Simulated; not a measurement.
# Single-point calculation, with input and output: TaO3

System: TaO3 (12 atoms in the cell).
Method: DFT PBEsol, scalar-relativistic, plane waves, PAW, spin-polarised.

The structure derives from a Materials Project entry. It belongs to a series of runs on one base structure; here: the crystal opened by +0.50 A across the cut. Figures and captions count atoms from 1; the log counts them from 0 in places.

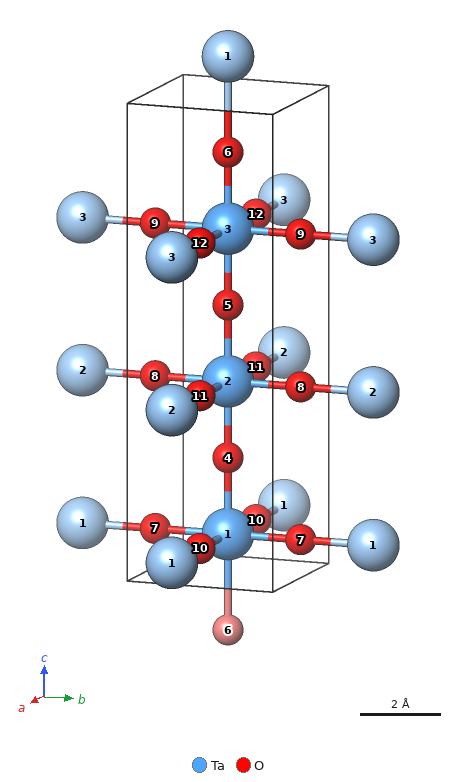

The input geometry (ball-and-stick view of the cell of the calculation, seen slightly off an axis; neighbours outside the cell are drawn fainter; atoms are numbered from 1 in the order of the input). An atom can appear more than once, as a periodic image. Near neighbours in the periodic cell (some may lie outside the picture): Ta has 6 O at 1.96 to 2.46 Å; O has 2 Ta at 1.96 to 2.46 Å.

**Input**
```yaml
crystal:
  lattice:
    - [0.0, -3.9232450167, 0.0]
    - [0.0, 0.0, -3.9232450167]
    - [12.26973505, 0.0, 0.0]
  atoms:
    - { symbol: Ta, position: [0.5, 0.5, 0.0799214562] }
    - { symbol: Ta, position: [0.5, 0.5, 0.3996712308] }
    - { symbol: Ta, position: [0.5, 0.5, 0.7194210054] }
    - { symbol: O, position: [0.5, 0.5, 0.2397963435], spin: 0.2 }
    - { symbol: O, position: [0.5, 0.5, 0.5595461181], spin: 0.2 }
    - { symbol: O, position: [0.5, 0.5, 0.8792958927], spin: 0.2 }
    - { symbol: O, position: [0.5, 0.0, 0.0799214562], spin: 0.2 }
    - { symbol: O, position: [0.5, 0.0, 0.3996712308], spin: 0.2 }
    - { symbol: O, position: [0.5, 0.0, 0.7194210054], spin: 0.2 }
    - { symbol: O, position: [0.0, 0.5, 0.0799214562], spin: 0.2 }
    - { symbol: O, position: [0.0, 0.5, 0.3996712308], spin: 0.2 }
    - { symbol: O, position: [0.0, 0.5, 0.7194210054], spin: 0.2 }
basis:
  ecutwfc: 420
kpoints:
  mp_grid: { grid: [12, 12, 4] }
hamiltonian:
  xc: pbesol
scf:
  occupations: { method: gaussian, width: 0.15 }
output:
  forces: true
  stress: true
  eigenvalues: true
  populations: true
magnetization:
  spin_polarized: true
```

Launched with:
```bash
dft run input.yaml --threads 2 --pin off --max-ram 5120MiB --backend cpu --events-out ev --progress --plain --runs-dir out
```

**The program's output**
```
Engine: dft, aarch64-unknown-linux-gnu
Pseudopotentials: kind: paw
Pseudopotential: Ta, paw, valence charge 13, recommended cutoff 420 eV (normal), Ta.paw
Pseudopotential: O, paw, valence charge 6, recommended cutoff 420 eV (normal), O.paw
Functional definition: PBEsol
  exchange = pbesol_x
  correlation = pbesol_c
Crystal: 12 atoms, lattice volume = 188.854 Å³
Basis set: ecut = 420 eV, 3721 PW (Γ), exchange–correlation on 54×54×180 points (8 copies of the dense FFT grid, shifted against one another)
Bands: 60, of which v1, the nominal top of the filled ones, is band 47 counted from 1 (46 counted from 0)
Symmetry: 8 space group operations
Space group: P4mm (ITA 99), of the structure as read, at distance tolerance 5.7e-5 Å
Magnetic group: BNS 99.163 (UNI 823), of the structure as read, at distance tolerance 5.7e-5 Å
k-points: 84 of 576 (time reversal used)
Non-local potential: Ta, projectors of the file, l = 0: 3, l = 1: 2, l = 2: 2, l = 3: 1
Non-local potential: O, projectors of the file, l = 0: 2, l = 1: 2, l = 2: 1
PAW form: soft (Blöchl's): semilocal exchange-correlation on the pseudo side does not see the compensation charge
PAW frozen core: Ta, regenerated for the run's functional, and the local potential with it (the file was generated under x = pbe(κ = 0.804, μ = 0.2195149727645171), c = pbe(β = 0.06672455060314922))
PAW frozen core: O, regenerated for the run's functional, and the local potential with it (the file was generated under x = pbe(κ = 0.804, μ = 0.2195149727645171), c = pbe(β = 0.06672455060314922))
PAW one-centre angular grid: Ta, 590 points (default); XC on 64 Gauss nodes
PAW one-centre angular grid: O, 110 points (default); XC on 64 Gauss nodes
Initial density: superposition of atomic densities (chi_scale 0.1, normalization cell, long waves kept (reshape's long-wave potential 0.15 eV rms))
Starting moments: Σ|m| = 1.8 μB on 9 of 12 sites
Initial wavefunctions: pseudopotential atomic-orbital guess
Functional: x = pbesol(κ = 0.804, μ = 0.12345679012345678), c = pbesol(β = 0.046)
SCF iter   1: F=—  HF=-34458.238653 eV  |F-HF|=—  |Δ(HF+E_count)|=         —  Δρ=3.95e-2 (↑3.35e-2 ↓3.95e-2)  dr2=9.23e0  dr2_m=3.22e-1  M=1.025 μB ∫|m|=1.359 μB  β_m=0.30  ethr=3.10e-3  ⟨swp⟩=4.9  Hψ=37621  notcnv=0
Mixer restart at iter 1: flushing history
preconditioner: auto → Kerker (q_TF=auto, 2.424 Å⁻¹)  [metal: Δε(μ)=0.001 eV  Ē_g=10.723 eV  σ=0.150 eV  W_gap=0.00  n_scr=48 (ndim 8)  ℏωp=22.4 eV  f_vac=0.139  D(μ)=7.44/eV (n_scr^D=66)]
spin=Collinear: Kerker preconditioning applied to the charge; magnetization (m = ρ↑ − ρ↓) channel mixes plain (no charge-response kernel on spin).
SCF iter   2: F=—  HF=-34460.431169 eV  |F-HF|=—  |Δ(HF+E_count)|=    2.19e0  Δρ=2.79e-2 (↑2.03e-2 ↓2.79e-2)  dr2=3.57e0  dr2_m=2.78e-1  M=1.204 μB ∫|m|=1.542 μB  β_m=0.49  ethr=3.10e-3  ⟨swp⟩=2.0  Hψ=13124  notcnv=0  defer=623
SCF iter   3: F=—  HF=-34468.719814 eV  |F-HF|=—  |Δ(HF+E_count)|=    8.29e0  Δρ=1.40e-2 (↑1.20e-2 ↓1.40e-2)  dr2=1.33e0  dr2_m=1.06e-1  M=1.340 μB ∫|m|=1.811 μB  β_m=0.75  ethr=3.10e-3  ⟨swp⟩=2.8  Hψ=16953  notcnv=0  defer=677
SCF iter   4: F=—  HF=-34470.335293 eV  |F-HF|=—  |Δ(HF+E_count)|=    1.62e0  Δρ=5.28e-3 (↑4.71e-3 ↓5.28e-3)  dr2=2.92e-1  dr2_m=2.13e-2  M=1.067 μB ∫|m|=2.056 μB  β_m=0.87  ethr=1.43e-3  ⟨swp⟩=2.0  Hψ=17229  notcnv=0  defer=788
SCF iter   5: F=—  HF=-34470.366606 eV  |F-HF|=—  |Δ(HF+E_count)|=   3.13e-2  Δρ=4.49e-3 (↑4.49e-3 ↓3.69e-3)  dr2=3.91e-2  dr2_m=2.34e-2  M=0.631 μB ∫|m|=2.232 μB  β_m=0.94  ethr=3.14e-4  ⟨swp⟩=2.1  Hψ=14618  notcnv=0  defer=788
SCF iter   6: F=—  HF=-34470.389172 eV  |F-HF|=—  |Δ(HF+E_count)|=   2.26e-2  Δρ=2.27e-3 (↑2.22e-3 ↓2.27e-3)  dr2=1.15e-2  dr2_m=7.16e-3  M=0.453 μB ∫|m|=2.355 μB  β_m=0.97  ethr=4.20e-5  ⟨swp⟩=2.0  Hψ=15533  notcnv=0  defer=788
SCF iter   7: F=—  HF=-34470.400015 eV  |F-HF|=—  |Δ(HF+E_count)|=   1.08e-2  Δρ=1.28e-3 (↑9.86e-4 ↓1.28e-3)  dr2=6.19e-3  dr2_m=1.25e-3  M=0.379 μB ∫|m|=2.492 μB  β_m=0.98  ethr=1.24e-5  ⟨swp⟩=2.0  Hψ=16581  notcnv=0  defer=787
SCF iter   8: F=—  HF=-34470.403421 eV  |F-HF|=—  |Δ(HF+E_count)|=   3.41e-3  Δρ=6.05e-4 (↑5.52e-4 ↓6.05e-4)  dr2=2.93e-3  dr2_m=2.42e-4  M=0.352 μB ∫|m|=2.532 μB  β_m=0.99  ethr=6.65e-6  ⟨swp⟩=2.0  Hψ=15932  notcnv=0  defer=787
SCF iter   9: F=—  HF=-34470.404252 eV  |F-HF|=—  |Δ(HF+E_count)|=   8.31e-4  Δρ=1.64e-4 (↑1.64e-4 ↓1.52e-4)  dr2=5.88e-4  dr2_m=1.58e-5  M=0.346 μB ∫|m|=2.529 μB  β_m=1.00  ethr=3.15e-6  ⟨swp⟩=2.1  Hψ=14108  notcnv=0  defer=787
SCF iter  10: F=—  HF=-34470.404858 eV  |F-HF|=—  |Δ(HF+E_count)|=   6.05e-4  Δρ=1.56e-4 (↑1.56e-4 ↓1.20e-4)  dr2=1.31e-4  dr2_m=2.83e-5  M=0.336 μB ∫|m|=2.533 μB  β_m=1.00  ethr=6.32e-7  ⟨swp⟩=2.0  Hψ=14180  notcnv=0  defer=787
SCF iter  11: F=—  HF=-34470.404930 eV  |F-HF|=—  |Δ(HF+E_count)|=   7.25e-5  Δρ=7.61e-5 (↑3.72e-5 ↓7.61e-5)  dr2=4.81e-5  dr2_m=2.15e-6  M=0.340 μB ∫|m|=2.525 μB  β_m=1.00  ethr=1.41e-7  ⟨swp⟩=2.0  Hψ=14715  notcnv=0  defer=787
SCF iter  12: F=—  HF=-34470.402855 eV  |F-HF|=—  |Δ(HF+E_count)|=   2.08e-3  Δρ=3.08e-5 (↑2.84e-5 ↓3.08e-5)  dr2=1.42e-5  dr2_m=7.22e-7  M=0.338 μB ∫|m|=2.526 μB  β_m=1.00  ethr=5.17e-8  ⟨swp⟩=2.1  Hψ=17175  notcnv=0  defer=787
SCF iter  13: F=—  HF=-34470.402857 eV  |F-HF|=—  |Δ(HF+E_count)|=   2.82e-6  Δρ=2.09e-5 (↑1.64e-5 ↓2.09e-5)  dr2=5.62e-6  dr2_m=2.53e-7  M=0.337 μB ∫|m|=2.527 μB  β_m=1.00  ethr=1.53e-8  ⟨swp⟩=2.0  Hψ=13923  notcnv=0  defer=787
SCF iter  14: F=—  HF=-34470.402860 eV  |F-HF|=—  |Δ(HF+E_count)|=   2.95e-6  Δρ=1.21e-5 (↑1.21e-5 ↓1.15e-5)  dr2=8.31e-7  dr2_m=1.58e-7  M=0.338 μB ∫|m|=2.526 μB  β_m=1.00  ethr=6.04e-9  ⟨swp⟩=2.1  Hψ=14113  notcnv=0  defer=787
SCF iter  15: F=—  HF=-34470.402861 eV  |F-HF|=—  |Δ(HF+E_count)|=   2.21e-7  Δρ=4.88e-6 (↑4.88e-6 ↓4.11e-6)  dr2=2.84e-7  dr2_m=1.15e-8  M=0.337 μB ∫|m|=2.527 μB  β_m=1.00  ethr=8.94e-10  ⟨swp⟩=2.0  Hψ=14273  notcnv=0  defer=787
SCF iter  16: F=—  HF=-34470.402861 eV  |F-HF|=—  |Δ(HF+E_count)|=   3.32e-7  Δρ=3.05e-6 (↑2.52e-6 ↓3.05e-6)  dr2=3.24e-8  dr2_m=5.06e-9  M=0.337 μB ∫|m|=2.527 μB  β_m=1.00  ethr=3.05e-10  ⟨swp⟩=2.0  Hψ=15347  notcnv=0  defer=787
SCF iter  17: F=—  HF=-34470.402861 eV  |F-HF|=—  |Δ(HF+E_count)|=   4.77e-8  Δρ=3.59e-6 (↑2.60e-6 ↓3.59e-6)  dr2=1.29e-7  dr2_m=5.17e-9  M=0.337 μB ∫|m|=2.527 μB  β_m=1.00  ethr=3.48e-11  ⟨swp⟩=2.0  Hψ=15869  notcnv=0  defer=787
SCF iter  18: F=-34470.402861 eV  HF=-34470.402861 eV  |F-HF|=4.21e-9  |Δ(HF+E_count)|=  3.06e-10  Δρ=7.12e-7 (↑4.10e-7 ↓7.12e-7)  dr2=5.34e-9  dr2_m=1.33e-10  M=0.337 μB ∫|m|=2.527 μB  ethr=3.48e-11  ⟨swp⟩=10.4  Hψ=36818  notcnv=0
SCF 1 converged in 18 iterations: F = -34470.402861 eV  dr2 = 5.34e-9
  greatest PAW one-centre occupation: 1.000 electrons in one spin orbital (limit 2), on the Ta atom at site 2 (counted from 0), in its partial waves of l = 0
```

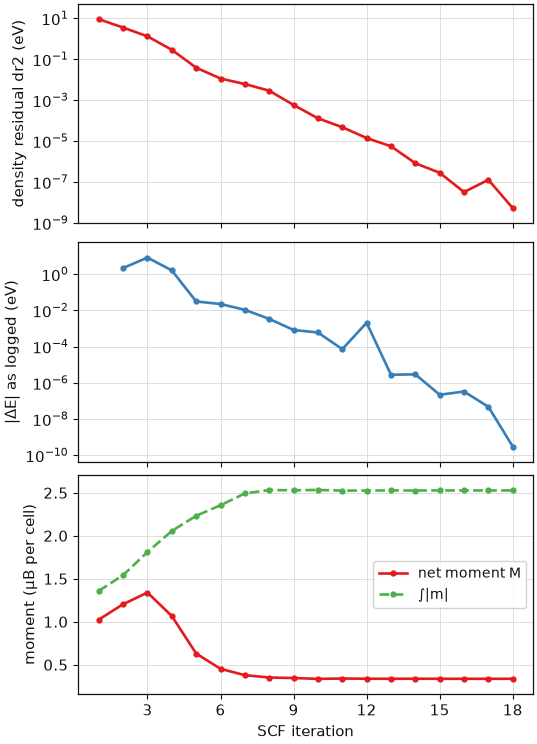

Convergence of the self-consistent field: density residual dr2, size of the energy change and magnetic moment against the SCF iteration. The residual comes down, with one marked jump up, by a factor of about 4, at step 17. The net moment goes from 1.0 to 0.3 μB per cell.

```
SCF converged after 18 iterations
Magnetization: 0.3371 μB (46.6685 up, 46.3315 down)
Absolute magnetization: 2.5270 μB (∫|ρ↑−ρ↓|, with the PAW one-centre terms)
Spin contamination: 0.8896 ħ² per cell (⟨S²⟩ above its minimum at these occupations)
Per-site moments (μB) at R_I (Å): [(0.006205465503353679, 0.8091692846818391), (0.027701465451974404, 0.8091692846818388), (-0.03885541093531532, 0.8091692846818387), (-0.2301731844348218, 0.8091692846818388), (-0.08047519097620368, 0.809169284681839), (0.5811615710338554, 0.8091692846818387), (-0.02203476252189866, 0.8091692846943751), (-0.2586853530110397, 0.8091692846943751), (0.29325369376491506, 0.8091692846943751), (-0.022034762521898534, 0.8091692846943751), (-0.25868535301104023, 0.8091692846943751), (0.2932536937649152, 0.8091692846943751)]
Free energy (F): -34470.402861 eV
Harris-Foulkes:  -34470.402861 eV  (|F-HF|=4.21e-9)
Internal energy: -34470.335518 eV  (E = F + TS)
E sigma→0 (E₀):  -34470.369190 eV
Entropy (-TS):   -0.067343 eV (-5.612 meV/atom)
Fermi energy:    3.802037 eV
--- Per-component energies (eV) ---
  E_band       = -1067.746794
  E_kinetic    = 2636.875608
  E_local      = -7951.067667  (includes V_loc(G=0)·N_el)
  E_nonlocal   = 487.208910
  E_hartree    = 2927.591090
  E_xc         = -1291.246720
  E_vxc        = -1431.911226  (∫ρ·V_xc dr)
  E_paw        = -26186.579298  (= ΣΔE_a)
  E_vpaw       = -664.055334  (= ΣTr[D̂ρ^β])
  E_aug_tail   = 0.021493  (compensation charges beyond the density's cutoff)
  E_ewald      = -5094.097465
  E_core_change = 0.958531  (= ΣΔE_core)
  E_smearing   = -0.067343  (= −TS)
  E_closure    = -0.000000  (closes the sum)
  Σ components = -34470.402861   (vs F -34470.402861, Δ=0.00e0)
--- Forces (eV/Å), atoms counted from 1 ---
  atom   1  Ta     0.91905794     0.00000000    -0.00000000
  atom   2  Ta     0.38095662     0.00000000    -0.00000000
  atom   3  Ta     0.43996077     0.00000000    -0.00000000
  atom   4  O     -1.51019541     0.00000000     0.00000000
  atom   5  O     -0.31945093     0.00000000     0.00000000
  atom   6  O      1.33947316     0.00000000    -0.00000000
  atom   7  O     -0.68487740    -0.00000000     0.00000000
  atom   8  O     -0.04232142     0.00000000     0.00000000
  atom   9  O      0.10229577     0.00000000    -0.00000000
  atom  10  O     -0.68487740     0.00000000     0.00000000
  atom  11  O     -0.04232142    -0.00000000     0.00000000
  atom  12  O      0.10229577     0.00000000    -0.00000000
  max |Σ_I F_I| component: 3.95e-6 eV/Å
--- Stress (GPa, compression-positive) ---
       -7.709186      -0.000000       0.000000
       -0.000000      -1.287201       0.000000
        0.000000       0.000000      -1.287201
  P = ⅓ Tr σ = -3.4279 GPa (-34.279 kbar)
--- Band table (eV; the first three rows and the last of 168) ---
  k-point 0 ↑: bands = ["-63.6213", "-63.0852", "-62.9949", "-30.1797", "-30.1045", "-30.1045", "-29.7428", "-29.6675", "-29.6675", "-29.6182", "-29.5893", "-29.5893", "-13.7158", "-13.4003", "-13.1996", "-13.1863", "-12.8674", "-12.8034", "-12.6318", "-12.3599", "-11.9310", "-0.8339", "-0.1183", "1.4131", "1.5112", "1.5112", "1.5749", "1.5749", "1.6891", "1.6891", "1.9581", "2.1298", "2.1298", "2.2573", "2.2573", "2.3028", "2.5332", "2.9541", "2.9541", "2.9954", "3.1299", "3.1299", "3.2316", "3.2894", "3.2959", "3.2959", "3.5350", "3.5350", "6.5296", "6.6524", "6.6524", "6.7990", "6.8760", "8.1314", "8.1314", "8.9850", "8.9850", "9.8237", "10.8948", "11.2226"]
  k-point 1 ↑: bands = ["-63.6213", "-63.0852", "-62.9949", "-30.1798", "-30.1045", "-30.1045", "-29.7427", "-29.6675", "-29.6675", "-29.6183", "-29.5893", "-29.5893", "-13.7132", "-13.3969", "-13.2008", "-13.1863", "-12.8674", "-12.7876", "-12.6318", "-12.4221", "-11.8870", "-1.0581", "0.2679", "1.3203", "1.5122", "1.5122", "1.5782", "1.5782", "1.6755", "1.6755", "1.9184", "2.0664", "2.0664", "2.3851", "2.3851", "2.3975", "2.5328", "2.9318", "2.9318", "2.9970", "3.0528", "3.0838", "3.0838", "3.2882", "3.2932", "3.2932", "3.5341", "3.5341", "6.5296", "6.7667", "6.7667", "6.7988", "6.8761", "7.9248", "7.9248", "9.0972", "9.0972", "10.0143", "10.9726", "11.2226"]
  k-point 2 ↑: bands = ["-63.6213", "-63.0852", "-62.9949", "-30.1798", "-30.1045", "-30.1045", "-29.7425", "-29.6675", "-29.6675", "-29.6184", "-29.5893", "-29.5893", "-13.7105", "-13.3934", "-13.2020", "-13.1863", "-12.8674", "-12.7673", "-12.6318", "-12.4816", "-11.8504", "-1.2016", "0.6849", "1.1187", "1.5133", "1.5133", "1.5828", "1.5828", "1.6608", "1.6608", "1.8853", "2.0354", "2.0354", "2.5022", "2.5022", "2.5326", "2.5747", "2.7854", "2.8789", "2.8789", "2.9987", "3.0466", "3.0466", "3.2875", "3.2918", "3.2918", "3.5337", "3.5337", "6.5297", "6.7987", "6.8763", "6.9171", "6.9171", "7.7070", "7.7070", "9.1842", "9.1842", "10.2417", "11.0629", "11.2226"]
  k-point 83 ↓: bands = ["-63.6144", "-63.0569", "-63.0322", "-30.1969", "-30.1969", "-30.1636", "-29.7451", "-29.7451", "-29.7385", "-29.7385", "-29.7105", "-29.6486", "-12.9450", "-12.3642", "-11.9389", "-11.9389", "-11.7744", "-11.7744", "-11.5542", "-11.5542", "-11.3808", "-1.7053", "-1.6288", "-1.6202", "-1.5575", "-1.5430", "-1.4668", "-1.1597", "-0.4889", "-0.4108", "-0.2028", "-0.2002", "-0.2002", "0.6225", "0.6225", "0.9753", "1.0431", "1.0431", "1.9349", "3.0408", "3.0408", "3.3979", "3.3979", "3.8286", "4.0944", "4.2405", "4.2405", "4.3674", "9.5112", "9.5112", "9.9193", "9.9193", "10.8258", "10.8330", "10.8330", "11.0268", "11.1469", "11.1522", "13.3393", "13.8610"]
--- Löwdin populations: 12 sites ---
  site symbol       q [e]    m [muB]
     0     Ta     11.2316     0.0138
     1     Ta     11.2637     0.0902
     2     Ta     11.2800    -0.1260
     3      O      6.5193    -0.2744
     4      O      6.5530    -0.1002
     5      O      6.4900     0.7077
     6      O      6.5732    -0.0263
     7      O      6.5360    -0.3016
     8      O      6.5225     0.3421
     9      O      6.5732    -0.0263
    10      O      6.5360    -0.3016
    11      O      6.5225     0.3421
  spilling = 0.004290 (of n_electrons = 93.000000)
```

**File populations.tsv**
```
# site	symbol	l	j	q_up	q_dn
# orbitals = lowdin
# n_electrons = 93.000000
# spilling = 0.004290
0	Ta	0_5S	-	0.988429	0.988449
0	Ta	0_6S	-	0.230473	0.231685
0	Ta	1_5P	-	2.991046	2.991201
0	Ta	2_5D	-	1.412759	1.397601
1	Ta	0_5S	-	0.986670	0.986818
1	Ta	0_6S	-	0.231236	0.225514
1	Ta	1_5P	-	2.991465	2.991681
1	Ta	2_5D	-	1.467576	1.382783
2	Ta	0_5S	-	0.987493	0.987320
2	Ta	0_6S	-	0.222937	0.230073
2	Ta	1_5P	-	2.992381	2.992099
2	Ta	2_5D	-	1.374182	1.493480
3	O	0_2S	-	0.870899	0.875338
3	O	1_2P	-	2.251570	2.521530
4	O	0_2S	-	0.874922	0.876517
4	O	1_2P	-	2.351458	2.450096
5	O	0_2S	-	0.917160	0.909162
5	O	1_2P	-	2.681680	1.981975
6	O	0_2S	-	0.874752	0.875154
6	O	1_2P	-	2.398698	2.424563
7	O	0_2S	-	0.874411	0.878062
7	O	1_2P	-	2.242796	2.540764
8	O	0_2S	-	0.878885	0.874656
8	O	1_2P	-	2.553386	2.215560
9	O	0_2S	-	0.874752	0.875154
9	O	1_2P	-	2.398698	2.424563
10	O	0_2S	-	0.874411	0.878062
10	O	1_2P	-	2.242796	2.540764
11	O	0_2S	-	0.878885	0.874656
11	O	1_2P	-	2.553386	2.215560
```

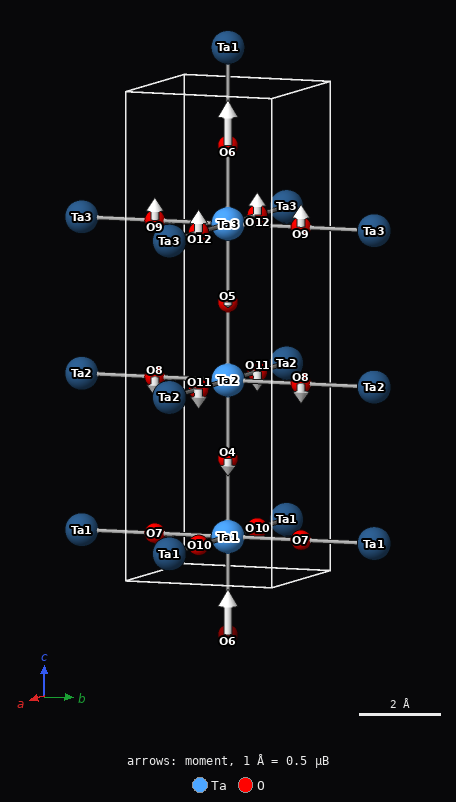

Magnetic moments of the sites as white arrows (ball-and-stick view of the cell of the calculation, seen slightly off an axis; neighbours outside the cell are drawn fainter; atoms are numbered from 1 in the order of the input); small moments hardly show. The run is collinear, so the axis drawn is arbitrary. Site moments: O6 (0.58 μB); O9, O12 (0.29 μB); O8, O11 (−0.26 μB); O4 (−0.23 μB); O5 (−0.08 μB). They are counted near the atoms and needn't add up to the moment of the cell.

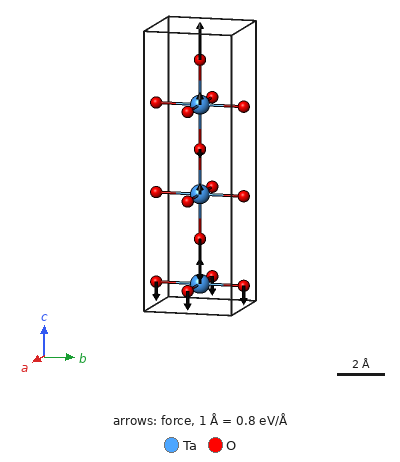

Forces on the atoms as black arrows (ball-and-stick view of the cell of the calculation, seen slightly off an axis); the smallest are left out. The largest act on O4 (1.51 eV/Å); O6 (1.34 eV/Å); Ta1 (0.92 eV/Å); O7, O10 (0.68 eV/Å). Atoms are counted from 1 in the order of the input and aren't labelled in the picture. The geometry is not a stationary point of this energy.

**Key numbers**

- outcome: converged
- space group (tolerance 0.01 Å): P4mm (99)
- electrons treated: 93
- free energy: −34470.4029 eV
- Fermi energy: 3.802 eV
- gap on the k-point mesh: none (metallic)
- net moment of the cell: 0.34 μB
- integrated absolute moment: 2.53 μB
- pressure: −3.43 GPa
- largest force (length of the vector): 1.510 eV/Å
- hardware: 2 threads of Arm Neoverse V1, 24 GiB of memory available, shared host
- wall time: 3.4 min (CPU time 6.7 min)
- peak memory: 1.4 GiB

Spin–orbit coupling is left out, which matters for Ta.
